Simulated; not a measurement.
# ZnO: single-point calculation

System: ZnO (Cm, 8 atoms in the cell).
Method: DFT PBE, scalar-relativistic, plane waves, PAW, no spin polarisation.

The structure derives from a Materials Project entry. Figures and captions count atoms from 1; the log counts them from 0 in places.

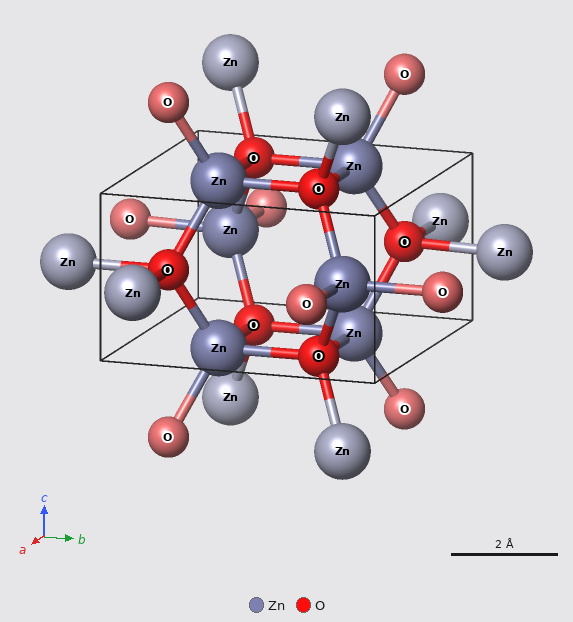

Figure 1. The input geometry (ball-and-stick view of the cell of the calculation, seen slightly off an axis; neighbours outside the cell are drawn fainter). Near neighbours in the crystal (not all of them lie inside the picture): Zn has 4 O at 1.90 to 2.01 Å; O has 4 Zn at 1.90 to 2.01 Å.

The input
```yaml
crystal:
  lattice:
    - [5.51757007, 0.0, 0.0]
    - [0.0, 5.51757007, 0.0]
    - [0.0, 0.0, 3.25877877]
  atoms:
    - { symbol: Zn, position: [0.18197284, 0.18197284, 0.5] }
    - { symbol: Zn, position: [0.81802716, 0.81802716, 0.5] }
    - { symbol: Zn, position: [0.68197284, 0.31802716, 0.0] }
    - { symbol: Zn, position: [0.31802716, 0.68197284, 0.0] }
    - { symbol: O, position: [0.81724723, 0.18275277, 0.5] }
    - { symbol: O, position: [0.18275277, 0.81724723, 0.515343171] }
    - { symbol: O, position: [0.68275277, 0.68275277, 0.0] }
    - { symbol: O, position: [0.31724723, 0.31724723, 0.0] }
basis:
  ecutwfc: 500
  fft_grid_basis: typed
kpoints:
  mp_grid: { grid: [6, 6, 8] }
hamiltonian:
  xc: pbe
  pseudopotentials: { kind: paw }
scf:
  occupations: { method: gaussian, width: 0.05 }
output:
  forces: true
  stress: true
  eigenvalues: true
  bader: true
  write_density: true
  volumetric_format: npy
```

Hardware: 2 threads of Arm Neoverse N1, 98 GiB of memory available, shared host.

Launch command:
```bash
dft run input.yaml --threads 2 --pin off --max-ram 4096MiB --backend cpu --events-out ev --progress --plain --runs-dir out
```

Log
```
Engine: dft, aarch64-unknown-linux-gnu
Pseudopotentials: kind: paw
Pseudopotential: Zn, paw, valence charge 12, recommended cutoff 420 eV (normal), Zn.paw
Pseudopotential: O, paw, valence charge 6, recommended cutoff 420 eV (normal), O.paw
Functional definition: PBE
  parameter kappa = 0.804
  parameter beta = 0.06672455060314922
  exchange = pbe_x(kappa = kappa, mu = beta*pi^2/3)
  correlation = pbe_c(beta = beta)
Crystal: 8 atoms, lattice volume = 99.209 Å³
Basis set: ecut = 500 eV, 2535 PW (Γ), exchange–correlation on 90×90×48 points (8 copies of the dense FFT grid, shifted against one another)
Bands: 44, of which v1, the nominal top of the filled ones, is band 36 counted from 1 (35 counted from 0)
Symmetry: 2 space group operations
Space group: Cm (ITA 8), of the structure as read, at distance tolerance 4.6e-5 Å
k-points: 89 of 288 (time reversal used)
Non-local potential: Zn, projectors of the file, l = 0: 2, l = 1: 2, l = 2: 3, l = 3: 1
Non-local potential: O, projectors of the file, l = 0: 2, l = 1: 2, l = 2: 1
PAW form: soft (Blöchl's): semilocal exchange-correlation on the pseudo side does not see the compensation charge
PAW one-centre angular grid: Zn, 590 points (default); XC on 64 Gauss nodes
PAW one-centre angular grid: O, 110 points (default); XC on 64 Gauss nodes
Initial density: superposition of atomic densities (neutral atoms: chi_scale 0, normalization atom), corrected by the library's trained network
Initial wavefunctions: pseudopotential atomic-orbital guess
Functional: x = pbe(κ = 0.804, μ = 0.2195149727645171), c = pbe(β = 0.06672455060314922)
SCF iter   1: F=—  HF=-15547.167964 eV  |F-HF|=—  |Δ(HF+E_count)|=         —  Δρ=1.96e-3  dr2=1.63e-3  ethr=1.77e-3  ⟨swp⟩=6.3  Hψ=15469  notcnv=0  defer=7
preconditioner: auto → Resta (q_TF=auto, 2.586 Å⁻¹)  ε∞=7.3  [insulator: Δε(μ)=0.823 eV  Ē_g=12.603 eV  σ=0.050 eV  W_gap=1.00  n_scr=38 (ndim 8)  ℏωp=31.6 eV  f_vac=0.068  D(μ)=0.00/eV (n_scr^D=0)  ε∞_Penn≈7.3]
SCF iter   2: F=—  HF=-15547.170117 eV  |F-HF|=—  |Δ(HF+E_count)|=   2.15e-3  Δρ=8.74e-4  dr2=4.34e-4  ethr=2.26e-6  ⟨swp⟩=2.3  Hψ=7948  notcnv=0  defer=23
SCF iter   3: F=—  HF=-15547.170265 eV  |F-HF|=—  |Δ(HF+E_count)|=   1.48e-4  Δρ=7.80e-4  dr2=3.72e-4  ethr=6.02e-7  ⟨swp⟩=2.0  Hψ=6520  notcnv=0  defer=1
automatic band count: iteration 3 solves 43 bands in place of 44: the levels show a gap, and the empty bands left out lie too high to hold charge; the band table lists the bands solved (type scf.n_extra_bands for more)
SCF iter   4: F=—  HF=-15547.170068 eV  |F-HF|=—  |Δ(HF+E_count)|=   1.97e-4  Δρ=2.10e-4  dr2=3.32e-5  ethr=5.17e-7  ⟨swp⟩=2.0  Hψ=6519  notcnv=0  defer=1
SCF iter   5: F=—  HF=-15547.170010 eV  |F-HF|=—  |Δ(HF+E_count)|=   5.85e-5  Δρ=1.03e-4  dr2=8.82e-6  ethr=4.61e-8  ⟨swp⟩=2.0  Hψ=6876  notcnv=0  defer=1
SCF iter   6: F=—  HF=-15547.170011 eV  |F-HF|=—  |Δ(HF+E_count)|=   9.30e-7  Δρ=6.61e-5  dr2=2.91e-6  ethr=1.22e-8  ⟨swp⟩=2.0  Hψ=6510  notcnv=0  defer=1
SCF iter   7: F=-15547.170011 eV  HF=-15547.170011 eV  |F-HF|=8.27e-8  |Δ(HF+E_count)|=   1.70e-7  Δρ=7.80e-6  dr2=6.63e-8  ethr=1.39e-10  ⟨swp⟩=6.0  Hψ=19916  notcnv=0
SCF 1 converged in 7 iterations: F = -15547.170011 eV  dr2 = 6.63e-8
  greatest PAW one-centre occupation: 0.987 electrons in one spin orbital (limit 2), on the Zn atom at site 3 (counted from 0), in its partial waves of l = 2
SCF converged after 7 iterations
Free energy (F): -15547.170011 eV
Harris-Foulkes:  -15547.170011 eV  (|F-HF|=8.27e-8)
Internal energy: -15547.170011 eV  (E = F + TS)
E sigma→0 (E₀):  -15547.170011 eV
Fermi energy:    7.184034 eV
--- Per-component energies (eV) ---
  E_band       = 94.966481
  E_kinetic    = 1222.816988
  E_local      = -8325.927814  (includes V_loc(G=0)·N_el)
  E_nonlocal   = 2673.292835
  E_hartree    = 3432.859372
  E_xc         = -839.708202
  E_vxc        = -579.397937  (∫ρ·V_xc dr)
  E_paw        = -7962.454286  (= ΣΔE_a)
  E_vpaw       = -1761.527959  (= ΣTr[D̂ρ^β])
  E_aug_tail   = 0.003951  (compensation charges beyond the density's cutoff)
  E_ewald      = -5748.052855
  E_smearing   = -0.000000  (= −TS)
  E_closure    = -0.000000  (closes the sum)
  Σ components = -15547.170011   (vs F -15547.170011, Δ=0.00e0)
--- Forces (eV/Å), atoms counted from 1 ---
  atom   1  Zn     0.02303427     0.01904988    -0.00204999
  atom   2  Zn    -0.01904988    -0.02303427    -0.00204999
  atom   3  Zn     0.02335712    -0.02335712     0.00102816
  atom   4  Zn     0.01406158    -0.01406158     0.47887073
  atom   5  O     -0.00464707     0.00464707    -0.01437354
  atom   6  O     -0.03818052     0.03818052    -0.57932618
  atom   7  O      0.00622276     0.00479888     0.05894660
  atom   8  O     -0.00479888    -0.00622276     0.05894660
  max |Σ_I F_I| component: 7.61e-6 eV/Å
--- Stress (GPa, compression-positive) ---
        4.969365      -0.047176       0.685964
       -0.047176       4.969365      -0.685964
        0.685964      -0.685964       5.204076
  P = ⅓ Tr σ = 5.0476 GPa (50.476 kbar)
--- Band table (eV; the first three rows and the last of 89) ---
  k-point 0: bands = ["-11.3291", "-10.6157", "-10.6135", "-10.5217", "0.4507", "0.6660", "0.7899", "1.0572", "1.0646", "1.2310", "1.2354", "1.3373", "1.6824", "1.8147", "1.8156", "1.9835", "2.0258", "2.0504", "2.1577", "2.3519", "2.3522", "2.4139", "2.5442", "2.5671", "2.5674", "3.1518", "3.3549", "3.3561", "4.4160", "5.6014", "5.9002", "5.9053", "6.2983", "6.5975", "6.5985", "6.7751", "7.5930", "12.0565", "12.0573", "13.7065", "14.1534", "15.3923", "15.4390"]
  k-point 1: bands = ["-11.2675", "-10.5850", "-10.5826", "-10.5189", "0.6009", "0.6745", "0.7878", "1.1157", "1.1267", "1.2236", "1.2321", "1.3570", "1.7201", "1.8316", "1.8320", "1.8759", "2.0150", "2.0397", "2.1312", "2.2830", "2.3468", "2.3470", "2.5700", "2.5703", "2.9475", "3.1347", "3.3861", "3.3871", "3.9997", "5.4175", "5.5708", "5.5763", "6.0961", "6.2271", "6.4956", "6.4965", "8.4239", "12.4918", "12.4928", "14.1765", "14.2306", "15.2389", "15.3217"]
  k-point 2: bands = ["-11.1032", "-10.5266", "-10.5077", "-10.5069", "0.5790", "0.9566", "0.9756", "1.1477", "1.1480", "1.3345", "1.3370", "1.4043", "1.6657", "1.8091", "1.9287", "1.9288", "2.0432", "2.0782", "2.0882", "2.2134", "2.3409", "2.3414", "2.5446", "2.5447", "2.9783", "3.2841", "3.3924", "3.3925", "3.5723", "4.7810", "4.9820", "4.9858", "5.3500", "5.9977", "6.2004", "6.2015", "9.6941", "13.4772", "13.4793", "14.2690", "14.8372", "14.9341", "15.0983"]
  k-point 88: bands = ["-10.6633", "-10.6575", "-10.4194", "-10.4170", "0.6149", "0.6422", "0.7636", "0.7644", "1.3262", "1.3585", "1.4104", "1.4684", "1.5038", "1.5157", "1.5734", "1.6040", "2.3634", "2.3649", "2.3827", "2.3891", "2.4619", "2.4630", "2.5854", "2.5876", "2.8449", "2.8855", "3.2260", "3.2292", "4.6471", "4.6708", "5.3544", "5.3694", "5.3992", "5.4359", "5.4409", "5.4884", "12.3303", "12.3335", "12.7446", "12.7882", "14.7059", "14.7088", "15.3539"]
--- Bader charges: 8 sites ---
  site symbol  charge [e]  shift [e]
     0     Zn      1.2255     0.0120
     1     Zn      1.2255     0.0120
     2     Zn      1.2255     0.0120
     3     Zn      1.2255     0.0122
     4      O     -1.2255     0.0121
     5      O     -1.2256     0.0122
     6      O     -1.2254     0.0120
     7      O     -1.2254     0.0120
  estimated error of the sums over rays = 3.3e-4 e
```

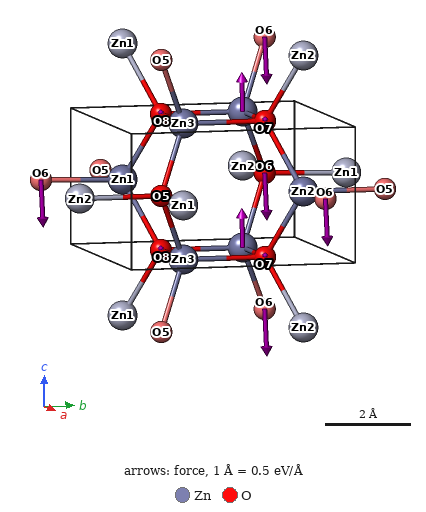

Figure 2. Forces on the atoms as pink arrows (ball-and-stick view of the cell of the calculation, seen slightly off an axis; neighbours outside the cell are drawn fainter; atoms are numbered from 1 in the order of the input); the smallest are left out. The largest act on O6 (0.58 eV/Å); Zn4 (0.48 eV/Å). The geometry is not a stationary point of this energy.

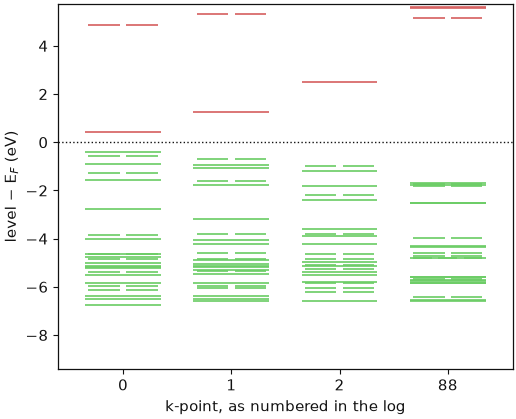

Figure 3. Kohn–Sham levels near the Fermi level (dotted) at the few k-points that the log prints; levels within 0.02 eV of each other stand side by side. Among these points the highest filled and lowest empty levels are 0.82 eV apart, which is the gap on the mesh.

Summary

```json
{"quantity": "outcome", "value": "converged"}
{"quantity": "space group (tolerance 0.01 Å)", "value": "Cm (8)"}
{"quantity": "electrons treated", "value": "72"}
{"quantity": "free energy", "value": "−15547.1700 eV"}
{"quantity": "Fermi energy", "value": "7.184 eV"}
{"quantity": "gap on the k-point mesh", "value": "0.82 eV"}
{"quantity": "pressure", "value": "5.05 GPa"}
{"quantity": "largest force (length of the vector)", "value": "0.582 eV/Å"}
{"quantity": "wall time", "value": "1.9 min (CPU time 3.7 min)"}
{"quantity": "peak memory", "value": "0.59 GiB"}
```

The cell is under a pressure of 5.0 GPa at this level, so it is not at its equilibrium volume.
